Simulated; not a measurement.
**A series of single points on TiO$_{2}$**

System: TiO$_{2}$ (C2, 3 atoms in the cell).
Method: DFT PBE+D3(BJ), scalar-relativistic, plane waves, PAW, PAW set soft_1, no spin polarisation.

The 5 runs differ only in the geometry, by a strain of the cell at fixed fractional positions. Against run 3, the strain is εxx = η. The structure derives from a Materials Project entry.

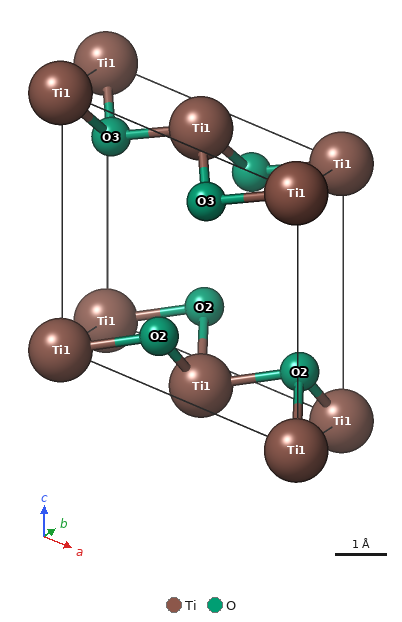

Figure 1. The structure of run 3 (ball-and-stick view of the cell 2 times as large as that of the calculation, set on its symmetry axes, seen slightly off an axis; atoms are numbered from 1 in the order of the input).

**Input of run 3**
```yaml
crystal:
  lattice:
    - [1.4862023484, 0.8580593258, 4.8692561771]
    - [-1.4862023484, 0.8580593258, 4.8692561771]
    - [0.0, -1.716118652, 4.869256177]
  atoms:
    - { symbol: Ti, position: [0.0384569463, -0.0384569463, 0.0] }
    - { symbol: O, position: [0.542884796, 0.6579431528, 0.6004139744] }
    - { symbol: O, position: [0.3420568472, 0.457115204, 0.3995860256] }
basis:
  ecutwfc: 520.0
kpoints:
  mp_grid: { grid: [12, 12, 12] }
hamiltonian:
  xc: pbe
  pseudopotentials: { kind: paw, paw: { folder: soft_1 } }
  dispersion: d3bj
scf:
  occupations: { method: gaussian, width: 0.05 }
output:
  forces: true
  stress: true
  eigenvalues: true
```

Command:
```bash
dft run input.yaml --threads 1 --pin off --max-ram 2048MiB --backend cpu --events-out ev --progress --plain --runs-dir out
```

Run 2 differs from it as follows:
```diff
-    - [1.4862023484, 0.8580593258, 4.8692561771]
-    - [-1.4862023484, 0.8580593258, 4.8692561771]
+    - [1.4341852662, 0.8580593258, 4.8692561771]
+    - [-1.4341852662, 0.8580593258, 4.8692561771]
```

**Results, with one run withheld**

| run | strain parameter η (%) | free energy per atom, from the lowest run given (meV) | pressure (GPa) | gap on the mesh (eV) |
| --- | --- | --- | --- | --- |
| 1 | −7.0000 | 178.72 | 30.07 | 3.31 |
| 2 | −3.5000 | ? | ? | ? |
| 3 | 0.0000 | 18.60 | 9.30 | 3.02 |
| 4 | 3.5000 | 0.00 | 1.72 | 2.85 |
| 5 | 7.0000 | 11.38 | −4.43 | 2.70 |

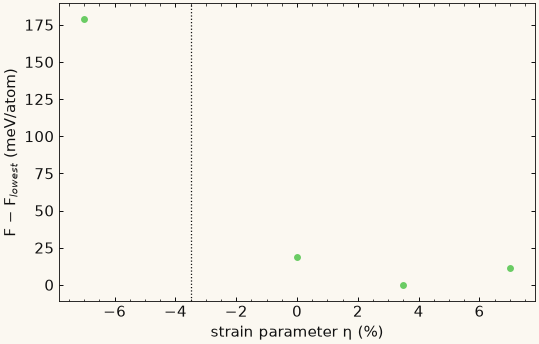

Figure 2. Free energy per atom of the runs given; the dotted line marks run 2.

Fit the runs given and predict run 2.

A quadratic polynomial in the coordinate, fitted to the 4 runs given, misses them by at most 2.40 meV per atom. With x = η − 0.8750, it reads F = 11.186 − 9.1904 x + 1.5296 x² (meV per atom). At run 2 it gives 80.67 meV per atom, and the run itself gives 75.00. The fit has its minimum at η = 3.8792 %. So low a polynomial doesn't follow these energies more closely. The gap on the mesh goes, without turning, from 3.31 eV in run 1 to 2.70 eV in run 5; run 2 has 3.17 eV. These are gaps of this functional on this mesh, which can miss the band edges; they aren't the measured gap.

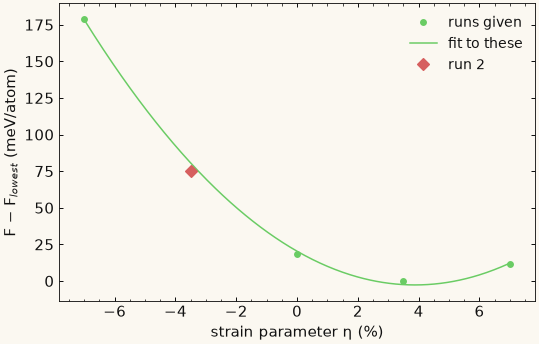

Figure 3. The fit and the withheld run.

**Output, shortened to warnings, some set-up lines, iterations and results (run 2)**
```
Basis set: ecut = 520 eV, 985 PW (Γ), FFT grids on a1−a2, a1−a3, a1, exchange–correlation on 48×48×80 points (8 copies of the dense FFT grid, shifted against one another)
Symmetry: 2 space group operations
k-points: 476 of 1728 (time reversal used)
Initial density: superposition of atomic densities (chi_scale 0.1, normalization cell, long waves kept (reshape's long-wave potential 0.07 eV rms))
[...]
SCF iter   1: F=—  HF=-3639.372304 eV  |F-HF|=—  |Δ(HF+E_count)|=         —  Δρ=6.73e-2  dr2=2.78e0  ethr=3.10e-3  ⟨swp⟩=6.1  Hψ=37425  notcnv=0
SCF iter   2: F=—  HF=-3638.706995 eV  |F-HF|=—  |Δ(HF+E_count)|=   6.65e-1  Δρ=5.34e-2  dr2=1.18e0  ethr=3.10e-3  ⟨swp⟩=3.1  Hψ=19905  notcnv=0
SCF iter   3: F=—  HF=-3638.646548 eV  |F-HF|=—  |Δ(HF+E_count)|=   6.04e-2  Δρ=4.93e-2  dr2=7.63e-1  ethr=3.10e-3  ⟨swp⟩=3.5  Hψ=16353  notcnv=0
SCF iter   4: F=—  HF=-3638.533110 eV  |F-HF|=—  |Δ(HF+E_count)|=   1.13e-1  Δρ=1.48e-2  dr2=4.00e-2  ethr=3.10e-3  ⟨swp⟩=2.0  Hψ=13320  notcnv=0
SCF iter   5: F=—  HF=-3638.539466 eV  |F-HF|=—  |Δ(HF+E_count)|=   6.36e-3  Δρ=4.21e-3  dr2=5.68e-3  ethr=1.67e-4  ⟨swp⟩=2.9  Hψ=12207  notcnv=0
SCF iter   6: F=—  HF=-3638.539118 eV  |F-HF|=—  |Δ(HF+E_count)|=   3.48e-4  Δρ=8.94e-4  dr2=3.24e-4  ethr=2.37e-5  ⟨swp⟩=2.1  Hψ=8754  notcnv=0
SCF iter   7: F=—  HF=-3638.539096 eV  |F-HF|=—  |Δ(HF+E_count)|=   2.26e-5  Δρ=1.62e-4  dr2=7.02e-6  ethr=1.35e-6  ⟨swp⟩=2.9  Hψ=14538  notcnv=0
SCF iter   8: F=—  HF=-3638.539092 eV  |F-HF|=—  |Δ(HF+E_count)|=   3.51e-6  Δρ=3.40e-5  dr2=3.72e-7  ethr=2.93e-8  ⟨swp⟩=2.9  Hψ=13634  notcnv=0
SCF iter   9: F=-3638.539092 eV  HF=-3638.539092 eV  |F-HF|=4.49e-8  |Δ(HF+E_count)|=   6.10e-8  Δρ=1.27e-5  dr2=5.02e-8  ethr=4.17e-10  ⟨swp⟩=6.0  Hψ=35718  notcnv=0
SCF 1 converged in 9 iterations: F = -3638.539092 eV  dr2 = 5.02e-8
SCF converged after 9 iterations
Free energy (F): -3638.539092 eV
Harris-Foulkes:  -3638.539092 eV  (|F-HF|=4.49e-8)
Internal energy: -3638.539092 eV  (E = F + TS)
E sigma→0 (E₀):  -3638.539092 eV
Fermi energy:    7.675673 eV
--- Per-component energies (eV) ---
  E_band       = -252.160950
  E_kinetic    = 622.498392
  E_local      = -2310.731258  (includes V_loc(G=0)·N_el)
  E_nonlocal   = 164.194045
  E_hartree    = 931.217171
  E_xc         = -261.414789
  E_vxc        = -330.907699  (∫ρ·V_xc dr)
  E_paw        = -1367.103542  (= ΣΔE_a)
  E_vpaw       = -259.643755  (= ΣTr[D̂ρ^β])
  E_aug_tail   = 0.000388  (compensation charges beyond the density's cutoff)
  E_ewald      = -1416.576905
  E_disp       = -0.622594  (pairwise vdW)
  E_smearing   = -0.000000  (= −TS)
  E_closure    = 0.000000  (closes the sum)
  Σ components = -3638.539092   (vs F -3638.539092, Δ=0.00e0)
--- Forces (eV/Å), atoms counted from 1 ---
  atom   1  Ti    -2.91908569     0.00000000     0.00000000
  atom   2  O      1.45950966     0.95850920    -1.45859569
  atom   3  O      1.45950966    -0.95850920     1.45859569
  max |Σ_I F_I| component: 6.64e-5 eV/Å
--- Stress (GPa, compression-positive) ---
       28.866733       0.000000       0.000000
        0.000000      14.619406      -8.226162
        0.000000      -8.226162      12.380869
  P = ⅓ Tr σ = 18.6223 GPa (186.223 kbar)
```

Run times: 5 timed runs behind this (PBE+D3(BJ) single point; inputs of 3 atoms) needed 67 to 76 s of wall time each (median 69 s), on one thread of Arm Neoverse N1. The hosts were shared, so the times are rough. The program was a development build.
